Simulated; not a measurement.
# Preparing Li2Se (Fm-3m) as a host crystal

Before any defect goes in: Li2Se (Fm-3m) at rest, and how it screens a charge.

Main program and level: unnamed code; plane-wave PAW DFT, PBE; relaxation of the host's cell and atoms; PAW set soft_1, in the first sound run; inputs show where later runs differ.

## 1. Set-up

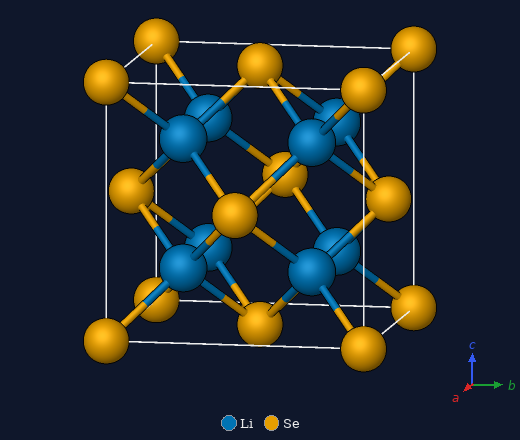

The starting structure, seen slightly off an axis (lithium blue, selenium orange). This picture shows the conventional cell, with its axes. Some periodic images of atoms are drawn too.

## 2. Host cell relaxation

Cell and atoms are relaxed together, until forces and stress fall under their thresholds.

Contents of cell/input.yaml:

```yaml
crystal:
  lattice:
    - [0.0, 2.9760443, 2.9760443]
    - [2.9760443, 0.0, 2.9760443]
    - [2.9760443, 2.9760443, 0.0]
  atoms:
    - { symbol: Li, position: [0.75, 0.75, 0.75] }
    - { symbol: Li, position: [0.25, 0.25, 0.25] }
    - { symbol: Se, position: [0.0, 0.0, 0.0] }
basis:
  ecutwfc: 420
  xc_grid: 2
hamiltonian:
  xc: pbe
  pseudopotentials: { kind: paw, paw: { folder: soft_1 } }
kpoints:
  mp_grid: { grid: [8, 8, 8] }
scf:
  occupations: { method: fixed }
  max_iter: 100
relax:
  f_tol: 0.005
  max_steps: 60
  cell: {}
output:
  forces: true
  stress: true
checkpoint:
  write: "../cell.run"
  compress: false
  write_wavefunctions: false
  write_every: 100000
```

Run with:

```sh
> dft run input.yaml --threads 8 --pin off --max-ram 17899MiB --backend cpu --events-out ev --progress --plain --runs-dir out
```

Numbers of over 12 decimals in the logs are rounded to 6 here.

Output:

```text
[... repeated set-up lines and file paths are left out, and long positions are rounded to six places ...]
Engine: dft, x86_64-unknown-linux-gnu
Pseudopotentials: kind: paw
Pseudopotential: Li, paw, valence charge 3, recommended cutoff 420 eV (normal), soft_1/Li.paw
Pseudopotential: Se, paw, valence charge 16, recommended cutoff 420 eV (normal), soft_1/Se.paw
Functional definition: PBE
  parameter kappa = 0.804
  parameter beta = 0.066725
  exchange = pbe_x(kappa = kappa, mu = beta*pi^2/3)
  correlation = pbe_c(beta = beta)
Crystal: 3 atoms, lattice volume = 52.717 Å³
Basis set: ecut = 420 eV, 965 PW (Γ), exchange–correlation on 60×60×60 points (8 copies of the dense FFT grid, shifted against one another)
Bands: 15, of which v1, the nominal top of the filled ones, is band 11 counted from 1 (10 counted from 0)
Symmetry: 48 space group operations
Space group: Fm-3m (ITA 225), of the structure as read, at distance tolerance 3.7e-5 Å
k-points: 29 of 512
Non-local potential: Li, projectors of the file, l = 0: 3, l = 1: 2, l = 2: 1
Non-local potential: Se, projectors of the file, l = 0: 2, l = 1: 2, l = 2: 3, l = 3: 1
PAW form: soft (Blöchl's): semilocal exchange-correlation on the pseudo side does not see the compensation charge
PAW one-centre angular grid: Li, 110 points (default); XC on 96 Gauss nodes
PAW one-centre angular grid: Se, 590 points (default); XC on 64 Gauss nodes
Initial density: superposition of atomic densities (chi_scale 0.1, normalization cell, long waves kept (reshape's long-wave potential 0.00 eV rms))
Initial wavefunctions: pseudopotential atomic-orbital guess
Functional: x = pbe(κ = 0.804, μ = 0.219515), c = pbe(β = 0.066725)
SCF iter   1: F=—  HF=-5882.285395 eV  |F-HF|=—  |Δ(HF+E_count)|=         —  Δρ=3.22e-2  dr2=3.07e-1  ethr=3.10e-3  ⟨swp⟩=3.7  Hψ=1792  notcnv=0  defer=35
preconditioner: auto → none  [insulator: Δε(μ)=2.778 eV  Ē_g=10.320 eV  n_scr=14 (ndim 8)  ℏωp=14.5 eV  f_vac=0.000  ε∞_Penn≈3.0]
SCF iter   2: F=—  HF=-5882.259171 eV  |F-HF|=—  |Δ(HF+E_count)|=   2.62e-2  Δρ=1.54e-2  dr2=7.26e-2  ethr=1.40e-3  ⟨swp⟩=2.0  Hψ=740  notcnv=0  defer=43
SCF iter   3: F=—  HF=-5882.273033 eV  |F-HF|=—  |Δ(HF+E_count)|=   1.39e-2  Δρ=2.15e-3  dr2=2.85e-3  ethr=3.30e-4  ⟨swp⟩=2.0  Hψ=587  notcnv=0  defer=51
SCF iter   4: F=—  HF=-5882.272106 eV  |F-HF|=—  |Δ(HF+E_count)|=   9.27e-4  Δρ=3.32e-4  dr2=9.07e-5  ethr=1.30e-5  ⟨swp⟩=2.0  Hψ=821  notcnv=0  defer=52
SCF iter   5: F=—  HF=-5882.272114 eV  |F-HF|=—  |Δ(HF+E_count)|=   8.01e-6  Δρ=1.16e-4  dr2=5.28e-6  ethr=4.12e-7  ⟨swp⟩=2.0  Hψ=817  notcnv=0  defer=47
SCF iter   6: F=-5882.272123 eV  HF=-5882.272123 eV  |F-HF|=2.97e-8  |Δ(HF+E_count)|=   9.34e-6  Δρ=1.45e-5  dr2=8.54e-8  ethr=4.55e-10  ⟨swp⟩=3.0  Hψ=1613  notcnv=0
SCF 1 converged in 6 iterations: F = -5882.272123 eV  dr2 = 8.54e-8
  greatest PAW one-centre occupation: 1.000 electrons in one spin orbital (limit 2), on the Se atom at site 2 (counted from 0), in its partial waves of l = 2
relax step   1: F+E_penalty+E_count = -5882.27212323 eV  Δ(F+E_penalty+E_count) = +0.000e0 eV  max|allowed force component| = 1.542e-17 eV/Å  Δτ_max = 0.0000 Å  P = +0.976 GPa  Ω = 52.717 Å³  (6 SCF iters, dr2 threshold 1.00e-7 eV, accepted)
[... the SCF cycles and remarks between the steps are left out from here to the last step ...]
relax step   2: F+E_penalty+E_count = -5882.27638093 eV  Δ(F+E_penalty+E_count) = -4.258e-3 eV  max|allowed force component| = 5.243e-17 eV/Å  Δτ_max = 0.0000 Å  P = +0.130 GPa  Ω = 53.978 Å³  energy of the carried Pulay correction = -2.842e-5 eV  (4 SCF iters, dr2 threshold 3.00e-7 eV, accepted)
relax step   3: F+E_penalty+E_count = -5882.27645988 eV  Δ(F+E_penalty+E_count) = -7.895e-5 eV  max|allowed force component| = 6.476e-17 eV/Å  Δτ_max = 0.0000 Å  P = +0.005 GPa  Ω = 54.176 Å³  energy of the carried Pulay correction = -3.283e-5 eV  (3 SCF iters, dr2 threshold 4.20e-8 eV, accepted)
Initial wavefunctions: pseudopotential atomic-orbital guess (no wavefunctions were taken with the density)
iter 1 solved again at ethr=2.88e-7 eV; its pass at ethr=3.10e-3 eV (dr2=6.35e-5 eV) is discarded
SCF iter   1: F=—  HF=-5882.274728 eV  |F-HF|=—  |Δ(HF+E_count)|=         —  Δρ=3.15e-4  dr2=1.94e-6  ethr=2.88e-7  ⟨swp⟩=2.1  Hψ=2729  notcnv=0  defer=35
SCF iter   2: F=—  HF=-5882.276036 eV  |F-HF|=—  |Δ(HF+E_count)|=   1.31e-3  Δρ=1.58e-4  dr2=5.28e-7  ethr=8.83e-9  ⟨swp⟩=2.0  Hψ=584  notcnv=0  defer=27
SCF iter   3: F=—  HF=-5882.276375 eV  |F-HF|=—  |Δ(HF+E_count)|=   3.39e-4  Δρ=8.12e-5  dr2=1.31e-7  ethr=2.40e-9  ⟨swp⟩=2.0  Hψ=570  notcnv=0  defer=29
SCF iter   4: F=—  HF=-5882.276491 eV  |F-HF|=—  |Δ(HF+E_count)|=   1.16e-4  Δρ=7.69e-6  dr2=2.73e-9  ethr=5.95e-10  ⟨swp⟩=2.2  Hψ=609  notcnv=0  defer=29
SCF iter   5: F=—  HF=-5882.276492 eV  |F-HF|=—  |Δ(HF+E_count)|=   9.81e-7  Δρ=7.55e-7  dr2=2.73e-10  ethr=1.24e-11  ⟨swp⟩=2.0  Hψ=754  notcnv=0  defer=30
SCF iter   6: F=-5882.276492 eV  HF=-5882.276492 eV  |F-HF|=1.37e-10  |Δ(HF+E_count)|=   3.87e-9  Δρ=1.52e-7  dr2=1.61e-11  ethr=1.00e-12  ⟨swp⟩=5.7  Hψ=1804  notcnv=0
SCF 4 converged in 6 iterations: F = -5882.276492 eV  dr2 = 1.61e-11
relax step   4: F+E_penalty+E_count = -5882.27649218 eV  Δ(F+E_penalty+E_count) = -3.230e-5 eV  max|allowed force component| = 6.014e-17 eV/Å  Δτ_max = 0.0000 Å  P = +0.005 GPa  Ω = 54.176 Å³  stress off target by 4.66e-3 GPa  SCF on the basis re-selected at this cell (its energy is not comparable with the rows above)  (6 SCF iters)
basis re-selected at this cell: Δ(F+E_penalty+E_count) = -3.230e-5 eV, ΔP = -0.000 GPa vs the last step (what re-selecting the basis moved, of the pressure what is left beyond the Pulay correction that the steps carried, after the strain that the cell walked [...]
SCF converged after 6 iterations
Free energy (F): -5882.276492 eV
Harris-Foulkes:  -5882.276492 eV  (|F-HF|=1.37e-10)
Internal energy: -5882.276492 eV  (E = F + TS)
E sigma→0 (E₀):  -5882.276492 eV
Fermi energy:    3.199835 eV
--- Per-component energies (eV) ---
  E_band       = -594.767813
  E_kinetic    = 145.176747
  E_local      = -3266.489837  (includes V_loc(G=0)·N_el)
  E_nonlocal   = -393.885961
  E_hartree    = 1629.534458
  E_xc         = -104.330325
  E_vxc        = -115.248939  (∫ρ·V_xc dr)
  E_paw        = -2178.380907  (= ΣΔE_a)
  E_vpaw       = -223.388945  (= ΣTr[D̂ρ^β])
  E_aug_tail   = 0.000195  (compensation charges beyond the density's cutoff)
  E_ewald      = -1713.900862
  E_smearing   = -0.000000  (= −TS)
  E_closure    = -0.000000  (closes the sum)
  Σ components = -5882.276492   (vs F -5882.276492, Δ=0.00e0)
--- Forces (eV/Å), atoms counted from 1 ---
  atom   1  Li     0.00000000    -0.00000000     0.00000000
  atom   2  Li    -0.00000000     0.00000000    -0.00000000
  atom   3  Se    -0.00000000     0.00000000     0.00000000
  max |Σ_I F_I| component: 2.78e-17 eV/Å
--- Stress (GPa, compression-positive) ---
        0.004663      -0.000000      -0.000000
       -0.000000       0.004663      -0.000000
       -0.000000      -0.000000       0.004663
  P = ⅓ Tr σ = 0.0047 GPa (0.047 kbar)
--- Relaxed structure (3 steps of the walk, 3 accepted, 1 SCFs on fresh bases) ---
  F+E_penalty+E_count = -5882.27649218 eV   max|allowed force component| = 6.014e-17 eV/Å   (the final SCF, on the basis selected at the relaxed cell)
  cell:  # Å, volume = 54.1764 Å³
    - [0, 3.003262, 3.003262]
    - [3.003262, 0, 3.003262]
    - [3.003262, 3.003262, 0]
  atoms:
    - { symbol: Li, position: [0.75, 0.75, 0.75] }
    - { symbol: Li, position: [0.25, 0.25, 0.25] }
    - { symbol: Se, position: [0, 0, 0] }
```

Run time: 2.3 s. Hardware: 8 threads of Intel Xeon at 2.60GHz (Ice Lake), shared host; peak memory 0.43 GiB; 6.1 s of CPU time.

Step by step:

| step | energy less that of the first step (eV) | largest force component (eV/Å) | pressure (GPa) | volume (Å³) |
| --- | --- | --- | --- | --- |
| 1 | 0.0000 | 0.0000 | 0.98 | 52.72 |
| 2 | -0.0043 | 0.0000 | 0.13 | 53.98 |
| 3 | -0.0043 | 0.0000 | 0.01 | 54.18 |
| 4* | -0.0044 | 0.0000 | 0.00 | 54.18 |

Relaxation steps marked * repeat the geometry before them on a plane-wave basis chosen anew for their cell, so energy and pressure can jump there.

The run keeps the 48 symmetry operations that it works with, so distortions that break them were not tested.

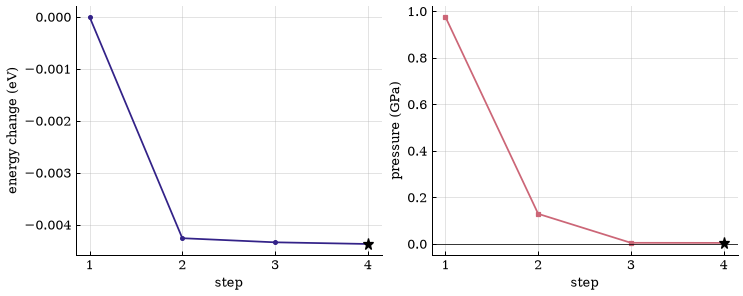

Energy and pressure along the relaxation. Stars mark steps on a basis chosen anew.

| conventional cell, symmetrised | before | after | change |
| --- | --- | --- | --- |
| a (Å) | 5.952 | 6.007 | +0.9 % |
| b (Å) | 5.952 | 6.007 | +0.9 % |
| c (Å) | 5.952 | 6.007 | +0.9 % |
| volume (Å³/atom) | 17.57 | 18.06 | +2.8 % |

The relaxed structure:

```xyz
3
Lattice="0.0000 3.0033 3.0033 3.0033 0.0000 3.0033 3.0033 3.0033 0.0000" Properties=species:S:1:pos:R:3 pbc="T T T"
Li    4.5049    4.5049    4.5049
Li    1.5016    1.5016    1.5016
Se    0.0000    0.0000    0.0000
```

Numbers from this step:

```
pressure : 0.004663 GPa
```

The relaxation ends with a pressure of 0.00 GPa.

## 3. Dielectric tensors of the host

The response to a uniform electric field gives the electronic dielectric tensor.

This step: plane-wave PAW DFPT, PBEsol; dielectric tensors, Born charges and zone-centre modes of the host; PAW set soft_1.

Contents of eps/input.yaml:

```yaml
crystal:
  lattice:
    - [0.0, 3.0032624226, 3.0032624226]
    - [3.0032624226, 0.0, 3.0032624226]
    - [3.0032624226, 3.0032624226, 0.0]
  atoms:
    - { symbol: Li, position: [0.75, 0.75, 0.75] }
    - { symbol: Li, position: [0.25, 0.25, 0.25] }
    - { symbol: Se, position: [0.0, 0.0, 0.0] }
basis:
  ecutwfc: 420
hamiltonian:
  xc: pbesol
  pseudopotentials: { kind: paw, paw: { folder: soft_1 }, xc_functional: pbe }
kpoints:
  mp_grid: { grid: [7, 7, 7] }
scf:
  occupations: { method: fixed }
  max_iter: 100
phonons:
  method: dfpt
  dielectric: true
  rigid_motions: translations
```

Output:

```text
[...]
Crystal: 3 atoms, lattice volume = 54.176 Å³
Basis set: ecut = 420 eV, 1067 PW (Γ), exchange–correlation on 60×60×60 points (8 copies of the dense FFT grid, shifted against one another)
Bands: 15, of which v1, the nominal top of the filled ones, is band 11 counted from 1 (10 counted from 0)
Symmetry: 48 space group operations
k-points: 64 of 343 (irreducible under 4 space group operations, time reversal used)
[...]
SCF iter   1: F=—  HF=-5833.993624 eV  |F-HF|=—  |Δ(HF+E_count)|=         —  Δρ=3.09e-2  dr2=2.88e-1  ethr=3.10e-3  ⟨swp⟩=4.4  Hψ=3882  notcnv=0  defer=78
[...]
SCF iter   8: F=-5833.977166 eV  HF=-5833.977166 eV  |F-HF|=1.00e-11  |Δ(HF+E_count)|=  1.27e-10  Δρ=8.77e-8  dr2=6.31e-12  ethr=1.00e-12  ⟨swp⟩=7.1  Hψ=5026  notcnv=0
SCF 1 converged in 8 iterations: F = -5833.977166 eV  dr2 = 6.31e-12
[...]
NSCF: frozen V_eff on 6 k-points
DFPT response loops at Γ: preconditioner auto → none (the input reference at scf.mixing.eps_inf says where Resta's filter doesn't serve); β = 0.50; Broyden in place of MSR1
── the response to a field inside a basis, on 8×8×8 k-points: an SCF that follows is theirs, and a resumed run solves both again ──
Bands: 12, of which v1, the nominal top of the filled ones, is band 11 counted from 1 (10 counted from 0)
k-points: 60 of 512 (irreducible under 12 space group operations)
[...]
Eigensolver: Dense (60 Hₖ)
SCF iter   1: F=—  HF=-5833.975095 eV  |F-HF|=—  |Δ(HF+E_count)|=         —  Δρ=5.88e-5  dr2=5.00e-7  ethr=1.00e-1
[...]
SCF iter   3: F=-5833.975097 eV  HF=-5833.975097 eV  |F-HF|=1.41e-8  |Δ(HF+E_count)|=   3.82e-7  Δρ=9.40e-6  dr2=2.48e-8  ethr=8.13e-10
SCF 1 converged in 3 iterations: F = -5833.975097 eV  dr2 = 2.48e-8
[...]
SCF converged after 8 iterations
Free energy (F): -5833.977166 eV
[...]
Internal energy: -5833.977166 eV  (E = F + TS)
E sigma→0 (E₀):  -5833.977166 eV
Fermi energy:    3.117071 eV
[...]
--- Band table (eV; the first three rows and the last of 64) ---
[...]
[... further k-points left out ...]
--- Phonons (Γ-DFPT): 2 representative perturbations + reference, on 64 of 343 k-points (Σ response iterations 6) ---
  k mesh reduced under 4 symmetry operations, with k and −k counted as one. Each operation leaves every solved perturbation unchanged. A smaller set is not considered because the run solves the response to a homogeneous field
  ASR residual: 6.381e-5 → 0.000e0 eV/Å²; symmetrization residual: 7.193e-7 eV/Å²
  ASR residual per site (eV/Å²): 3.63e-6 3.63e-6 6.38e-5
  Γ frequencies (cm⁻¹): 0.00 0.00 0.00 270.62 270.62 270.62 337.46 337.46 337.46
  ε∞ (high-frequency dielectric tensor):
        4.398307     0.000000    -0.000000
        0.000000     4.398307     0.000000
       -0.000000     0.000000     4.398307
  ε⁰ (static dielectric tensor: ions relaxed, cell fixed):
        8.236865    -0.000000    -0.000000
       -0.000000     8.236865    -0.000000
       -0.000000    -0.000000     8.236865
  ε⁰ − ε∞ (ionic part):
        3.838558    -0.000000    -0.000000
       -0.000000     3.838558    -0.000000
       -0.000000    -0.000000     3.838558
  softest optical mode at Γ: 270.62 cm⁻¹; the repairs (sum rule, projections) moved no ω² at Γ by more than (0.69 cm⁻¹)²
  Born effective charges Z* (e; rows j = field, columns β = displacement):
    site 0:
         0.95575   -0.00000    0.00000
         0.00000    0.95575    0.00000
         0.00000    0.00000    0.95575
    site 1:
         0.95575   -0.00000   -0.00000
         0.00000    0.95575    0.00000
        -0.00000    0.00000    0.95575
    site 2:
        -1.91151    0.00000    0.00000
        -0.00000   -1.91151   -0.00000
        -0.00000   -0.00000   -1.91151
  Z* charge neutrality: 1.935e-4 e pre-enforcement
  solved inside a basis spanned on kpoints, on 8×8×8 k-points, its susceptibility summed on 12×12×12: ε∞ is read to err by 1.1e-2, Z* by 1.7e-2 e (field_mesh: kpoints solves on kpoints); Z* is corrected for what the basis lacks
  optical modes at Γ without the LO–TO term, one row a degenerate level:
      ω (cm⁻¹)  modes    IR ((D/Å)²/amu)
        270.62      3            21.4222
        337.46      3             0.0000
  optical modes at Γ + LO–TO along q̂ = [1.0000, 0.0000, 0.0000]:
      ω (cm⁻¹)  modes    IR ((D/Å)²/amu)
        270.62      2            14.2815
        337.46      3             0.0000
        370.34      1             7.1407
  optical modes at Γ + LO–TO along q̂ = [0.0000, 1.0000, 0.0000]:
      ω (cm⁻¹)  modes    IR ((D/Å)²/amu)
        270.62      2            14.2815
        337.46      3             0.0000
        370.34      1             7.1407
  optical modes at Γ + LO–TO along q̂ = [0.0000, 0.0000, 1.0000]:
      ω (cm⁻¹)  modes    IR ((D/Å)²/amu)
        270.62      2            14.2815
        337.46      3             0.0000
        370.34      1             7.1407
```

The job ended after 7.9 s (8 threads; peak memory 0.65 GiB).

The column dr2 measures how far the density is from self-consistency, as an energy; F and HF (Harris–Foulkes) agree once it is small.

Electronic dielectric tensor:

```
4.40 0.00 0.00
0.00 4.40 0.00
0.00 0.00 4.40
```

Static dielectric tensor:

```
8.24 0.00 0.00
0.00 8.24 0.00
0.00 0.00 8.24
```

The electronic dielectric tensor is isotropic, 4.40. The static dielectric tensor is isotropic, 8.24.

(Part 1 of 3 ends here.)

[Logs are printed without paths, hosts, clocks, repeated set-up lines and the standing remarks that a program may print on its own settings, such as how far it seeks lower states.]

[Hosts, paths, dates, database ids (printed as entryN), source tags and the programs' standing remarks are cut or masked in the printed files.]

[Runs of the host that timed out are not shown.]

[For some hosts the program warned that the k-mesh of the response run may be too coarse for force constants and the static dielectric constant; such warnings are not always shown.]
